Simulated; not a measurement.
# From PBE to G0W0: TiO2 (Anatase)

How far does one-shot GW move the PBE gap of TiO2 (Anatase)?

Calculated with an electronic-structure code; PBE, then G0W0 on it, plane waves, PAW.

**Experimental background.**

- Gap 3.4 ± 0.1 eV: optical gap from Tauc plot; same value reported for all heat treatments; UV-Vis transmittance and reflectance, Tauc plot; film (30 nm polycrystalline film on fused silica, ALD at 150 C, crystallised by air anneal at 300-500 C) (“Optimization of Photogenerated Charge Carrier Lifetimes in ALD Grown TiO2 for Photonic Applications”, 2020, pmc:7466613).

- Gap 3.98 eV: direct quasiparticle gap around Gamma; experiment quoted from earlier work; bulk crystal (anatase, value from earlier experiment) (quoted in “Giant exciton Mott density in anatase TiO2”, 2020, arxiv:2007.10051).

- Gap 3.2 eV: optical gap from Tauc plot; UV-visible absorption, Tauc plot; powder (multilayered microparticles from annealing Ti3C2Tx MXene in air at 550 C) (“Band Engineering versus Catalysis: Enhancing the Self-Propulsion of Light-Powered MXene-Derived Metal–TiO2 Micromotors To Degrade Polymer Chains”, 2023, pmc:10788834).

- Gap 3.18 ± 0.03 eV: direct optical gap from Kubelka-Munk plot; UV-Vis diffuse reflectance; 300 K; powder (“Effect of Ethylene Glycol: Citric Acid Molar Ratio and pH on the Morphology, Vibrational, Optical and Electronic Properties of TiO2 and CuO Powders Synthesized by Pechini Method”, 2022, pmc:9369947).

- Gap 3.17 eV: gap from valence band edge and flat band potential; valence-band XPS and Mott-Schottky plots; film (“Enhancement of Titania Photoanode Performance by Sandwiching Copper between Two Titania Layers”, 2020, pmc:7579609).

This is a selection; 13 further reports are not listed.

## (1) The structure

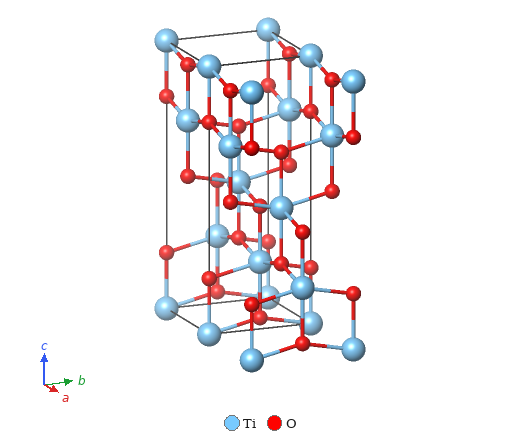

Start, viewed slightly off an axis; titanium blue, oxygen red. 2×1×1 cells are drawn. This picture shows the conventional cell, with its axes. Some periodic images of atoms are drawn too.

The cell and positions come from the Crystallography Open Database and are kept as given unless a step says otherwise. The default PAW set here is soft_1. Its files were made with PBE.

## (2) The PBE band structure

The cheap functional maps the bands first; the places of the edges decide which points the dearer methods must see.

This step: DFT, PBE, plane waves, PAW.

input.yaml reads:

```yaml
crystal:
  lattice:
    - [-1.8921, 1.8921, 4.7573]
    - [1.8921, -1.8921, 4.7573]
    - [1.8921, 1.8921, -4.7573]
  atoms:
    - { symbol: Ti, position: [0.0, 0.0, 0.0] }
    - { symbol: Ti, position: [0.75, 0.25, 0.5] }
    - { symbol: O, position: [0.2081, 0.2081, 0.0] }
    - { symbol: O, position: [0.9581, 0.4581, 0.5] }
    - { symbol: O, position: [0.5419, 0.0419, 0.5] }
    - { symbol: O, position: [0.7919, 0.7919, 0.0] }
kpoints:
  mp_grid: { grid: [8, 8, 8] }
  band_path:
    path:
      - [[0.0, 0.0, 0.0], [0.0, 0.0, 0.5], [0.25, 0.25, 0.25], [0.0, 0.5, 0.0], [0.0, 0.0, 0.0], [0.5, 0.5, -0.5], [0.28954641, 0.71045359, -0.28954641]]
      - [[-0.28954641, 0.28954641, 0.28954641], [0.0, 0.0, 0.0]]
      - [[0.0, 0.0, 0.5], [-0.07909283, 0.07909283, 0.5]]
      - [[0.5, 0.5, -0.07909283], [0.5, 0.5, -0.5]]
    npoints: 10
hamiltonian:
  xc: pbe
  pseudopotentials: { kind: paw, paw: { folder: "./paw" } }
scf:
  occupations: { method: fermi_dirac, width: 0.02 }
  n_extra_bands: 6
output:
  eigenvalues: true
  write_density: true
  write_potential: true
  elf: true
  volumetric_format: npy
```

Launch:

```bash
$ dft run input.yaml --threads 3 --pin off --max-ram 92160MiB --backend cuda --events-out ev --progress --plain --runs-dir out --devices 1 --max-vram 13GiB
```

Numbers of over 12 decimals in the logs are rounded to 6 here.

What it wrote:

```text
scf.n_extra_bands = 6 over 24 filled bands (N_el = 48.0): the run solves 30 bands
GPUs: using 1 of 1 available (devices: 1).
Engine: dft, x86_64-unknown-linux-gnu
Pseudopotentials: kind: paw
Pseudopotential: Ti, paw, valence charge 12, recommended cutoff 420 eV (normal), <dir>
Pseudopotential: O, paw, valence charge 6, recommended cutoff 420 eV (normal), <dir>
Functional definition: PBE
  parameter kappa = 0.804
  parameter beta = 0.066725
  exchange = pbe_x(kappa = kappa, mu = beta*pi^2/3)
  correlation = pbe_c(beta = beta)
device memory: the entry about to start is reckoned to put 2.8 GiB on a device that reports 67.1 GiB free (of which the cap on the GPU budget leaves the run 13.0 GiB)
GPU FFT provider: cuFFT
GPU libraries: cuBLAS 13.8.2, cuFFT 12.4.0, cuSOLVER 12.3.4
Crystal: 6 atoms, lattice volume = 68.125 Å³
Basis set: ecut = 420 eV, 1315 PW (Γ)
Bands: 30, of which v1, the nominal top of the filled ones, is band 24 counted from 1 (23 counted from 0)
Symmetry: 16 space group operations
Space group: I41/amd (ITA 141), of the structure as read, at distance tolerance 4.1e-5 Å
k-points: 59 of 512
Non-local potential: Ti, projectors of the file, l = 0: 3, l = 1: 2, l = 2: 3, l = 3: 1
Non-local potential: O, projectors of the file, l = 0: 2, l = 1: 2, l = 2: 1
PAW form: soft (Blöchl's): semilocal exchange-correlation on the pseudo side does not see the compensation charge
PAW one-centre angular grid: Ti, 590 points (default); XC on 64 Gauss nodes
PAW one-centre angular grid: O, 110 points (default); XC on 64 Gauss nodes
Initial density: superposition of atomic densities (chi_scale 0.1, normalization cell, long waves kept (reshape's long-wave potential 0.00 eV rms))
Initial wavefunctions: pseudopotential atomic-orbital guess
GPU buffer pool allocated for 64000 grid points (all kernels)
GPU transforms: local potential and band sums: pruned to the plane-wave sphere, on 40×40×40
Functional: x = pbe(κ = 0.804, μ = 0.219515), c = pbe(β = 0.066725)
SCF iter   1: F=—  HF=-7277.933109 eV  |F-HF|=—  |Δ(HF+E_count)|=         —  Δρ=6.36e-2  dr2=2.96e0  ethr=3.10e-3  ⟨swp⟩=6.1  Hψ=6338  notcnv=0
preconditioner: auto → none  [insulator: Δε(μ)=2.386 eV  Ē_g=9.846 eV  σ=0.020 eV  W_gap=1.00  n_scr=14 (ndim 8)  ℏωp=25.4 eV  f_vac=0.000  D(μ)=0.00/eV (n_scr^D=0)  ε∞_Penn≈7.7]
SCF iter   2: F=—  HF=-7277.406155 eV  |F-HF|=—  |Δ(HF+E_count)|=   5.27e-1  Δρ=2.57e-2  dr2=2.33e-1  ethr=3.10e-3  ⟨swp⟩=2.0  Hψ=3382  notcnv=0  defer=118
SCF iter   3: F=—  HF=-7277.472011 eV  |F-HF|=—  |Δ(HF+E_count)|=   6.59e-2  Δρ=8.37e-3  dr2=3.50e-2  ethr=4.86e-4  ⟨swp⟩=2.4  Hψ=2258  notcnv=0  defer=118
SCF iter   4: F=—  HF=-7277.486178 eV  |F-HF|=—  |Δ(HF+E_count)|=   1.42e-2  Δρ=8.51e-4  dr2=2.37e-4  ethr=7.29e-5  ⟨swp⟩=2.1  Hψ=2712  notcnv=0  defer=118
SCF iter   5: F=—  HF=-7277.486056 eV  |F-HF|=—  |Δ(HF+E_count)|=   1.23e-4  Δρ=1.58e-4  dr2=8.88e-6  ethr=4.94e-7  ⟨swp⟩=2.0  Hψ=3078  notcnv=0  defer=118
SCF iter   6: F=—  HF=-7277.486226 eV  |F-HF|=—  |Δ(HF+E_count)|=   1.71e-4  Δρ=2.53e-5  dr2=2.25e-7  ethr=1.85e-8  ⟨swp⟩=2.4  Hψ=2904  notcnv=0  defer=118
SCF iter   7: F=-7277.486226 eV  HF=-7277.486226 eV  |F-HF|=5.96e-9  |Δ(HF+E_count)|=   2.01e-7  Δρ=4.23e-6  dr2=6.19e-9  ethr=2.08e-10  ⟨swp⟩=7.3  Hψ=5205  notcnv=0
SCF 1 converged in 7 iterations: F = -7277.486226 eV  dr2 = 6.19e-9
  greatest PAW one-centre occupation: 0.999 electrons in one spin orbital (limit 2), on the Ti atom at site 1 (counted from 0), in its partial waves of l = 0
device memory: the entry about to start is reckoned to put 3.3 GiB on a device that reports 74.7 GiB free (of which the cap on the GPU budget leaves the run 13.0 GiB)
NSCF: frozen V_eff on 94 k-points, pencils in batches of 32, up to order 132
SCF converged after 7 iterations
Free energy (F): -7277.486226 eV
Harris-Foulkes:  -7277.486226 eV  (|F-HF|=5.96e-9)
Internal energy: -7277.486226 eV  (E = F + TS)
E sigma→0 (E₀):  -7277.486226 eV
Fermi energy:    8.327779 eV
--- Per-component energies (eV) ---
  E_band       = -458.621530
  E_kinetic    = 1233.816726
  E_local      = -3678.992936  (includes V_loc(G=0)·N_el)
  E_nonlocal   = 323.328674
  E_hartree    = 1417.839620
  E_xc         = -520.829039
  E_vxc        = -659.145801  (∫ρ·V_xc dr)
  E_paw        = -2730.456652  (= ΣΔE_a)
  E_vpaw       = -513.310067  (= ΣTr[D̂ρ^β])
  E_aug_tail   = 0.002934  (compensation charges beyond the density's cutoff)
  E_ewald      = -3322.195552
  E_smearing   = -0.000000  (= −TS)
  E_closure    = -0.000000  (closes the sum)
  Σ components = -7277.486226   (vs F -7277.486226, Δ=0.00e0)
--- Band table (eV; the first three rows and the last of 59) ---
  k-point 0: bands = [... 20 lower, 6.5066, 6.5066, 6.7912, 6.7912, 9.3880, 10.1275, 11.2674, 11.2674, ... 2 higher]
  k-point 1: bands = [... 20 lower, 6.1767, 6.1831, 6.5516, 6.9582, 10.0004, 10.2083, 10.7121, 11.0425, ... 2 higher]
  k-point 2: bands = [... 20 lower, 5.4231, 6.3012, 6.6658, 7.0114, 10.2542, 10.4059, 10.7841, 11.0094, ... 2 higher]
  k-point 58: bands = [... 20 lower, 6.0021, 6.0021, 7.1396, 7.1396, 9.7449, 9.7449, 11.0455, 11.0455, ... 2 higher]
```

Elapsed: 8 s, on 1 × NVIDIA H100 80GB HBM3 (shared by 6 runs) with 3 threads of AMD EPYC 7R13 (Zen 3), shared host; peak memory 0.93 GiB.

This step gave:

```yaml
filled_bands: 24
gap: 2.124 eV
valence_top_at: k = (0.000, 0.000, 0.450)
conduction_bottom_at: Γ
least_direct_gap: 2.463 eV
```

The gap is indirect, with the least direct gap 0.34 eV higher.

The electronic bands at the labelled points (eV, zero at the top of the highest nominally filled band):

```tsv
point	band 21	band 22	band 23	band 24	band 25	band 26	band 27	band 28
Γ	-0.76	-0.76	-0.47	-0.47	2.12	2.86	4.00	4.00
X	-2.06	-2.06	-0.05	-0.05	3.36	3.36	3.83	3.83
P	-1.59	-1.59	-0.25	-0.25	3.59	3.59	3.62	3.62
N	-1.97	-0.95	-0.84	-0.64	3.25	3.57	3.58	3.68
Γ	-0.76	-0.76	-0.47	-0.47	2.12	2.86	4.00	4.00
M	-1.26	-1.26	-0.12	-0.12	2.48	2.48	3.78	3.78
S	-1.19	-0.94	-0.91	-0.82	3.23	3.49	3.59	3.63
jump to S0	-1.19	-0.94	-0.91	-0.82	3.23	3.49	3.59	3.63
Γ	-0.76	-0.76	-0.47	-0.47	2.12	2.86	4.00	4.00
jump to X	-2.06	-2.06	-0.05	-0.05	3.36	3.36	3.83	3.83
R	-1.90	-1.90	-0.09	-0.09	3.33	3.33	3.78	3.78
jump to G	-1.90	-1.90	-0.09	-0.09	3.33	3.33	3.78	3.78
M	-1.26	-1.26	-0.12	-0.12	2.48	2.48	3.78	3.78
```

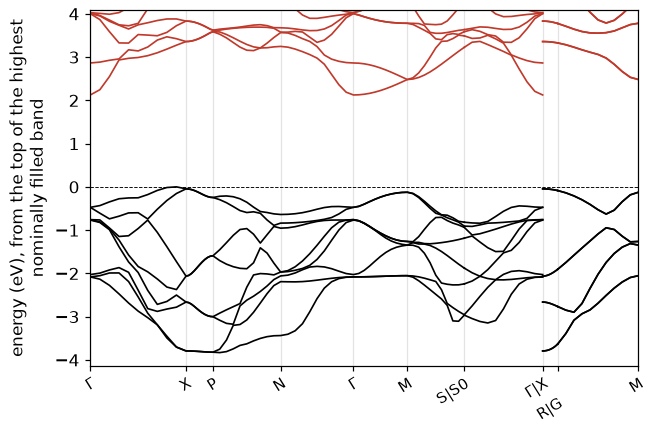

Electronic bands along the path; lines of filled and empty bands in two colours.

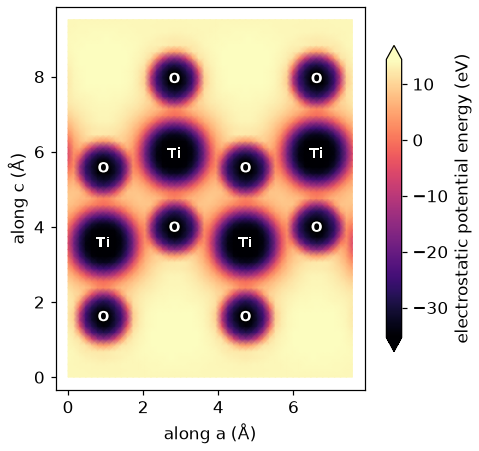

Electrostatic potential energy in the ac plane of the conventional cell at fractional y = 0.000, with atoms of Ti and O within 0.2 Å of it. With pseudopotentials it is smooth inside the atoms' cores, unlike the true potential. The map starts off the cell's origin, so that atoms lie inside it.

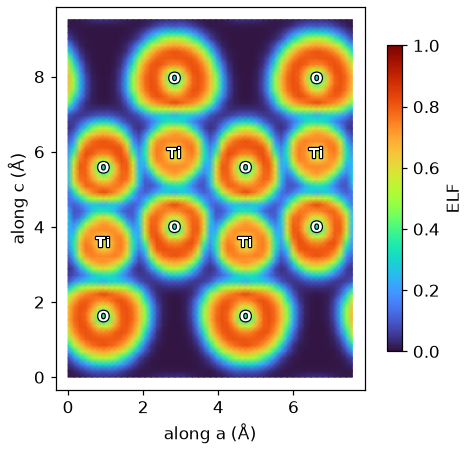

ELF in the ac plane of the conventional cell at fractional y = 0.000, with atoms of Ti and O within 0.2 Å of it. It is the smooth field of the valence electrons, not physical close to the nuclei. The map starts off the cell's origin, so that atoms lie inside it.

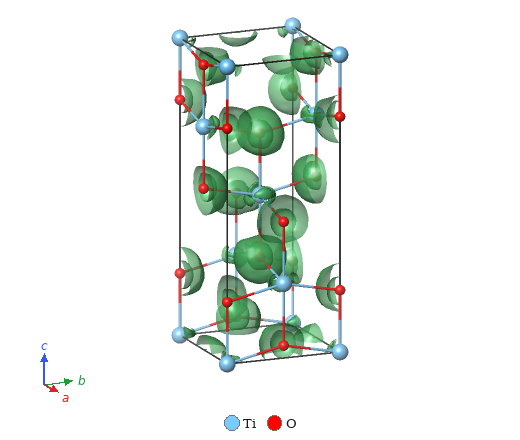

Surface of ELF = 0.75.

[end of part 1 of 2]

[Paths, hosts, dates, memory and timing lines, banners, echoed tables and standing remarks are left out of the program output.]

[Logs are printed without paths, hosts, clocks, repeated set-up lines and the standing remarks that a program may print on its own settings, such as how far it seeks lower states.]

[Runs of the session that timed out or met a known fault of the program may be left out.]

[Cells called generated may have been cut or substituted from an entry of the Crystallography Open Database or the Materials Project.]

[Hosts, paths, dates, database ids (printed as entryN), source tags and the programs' standing remarks are cut or masked in the printed files.]
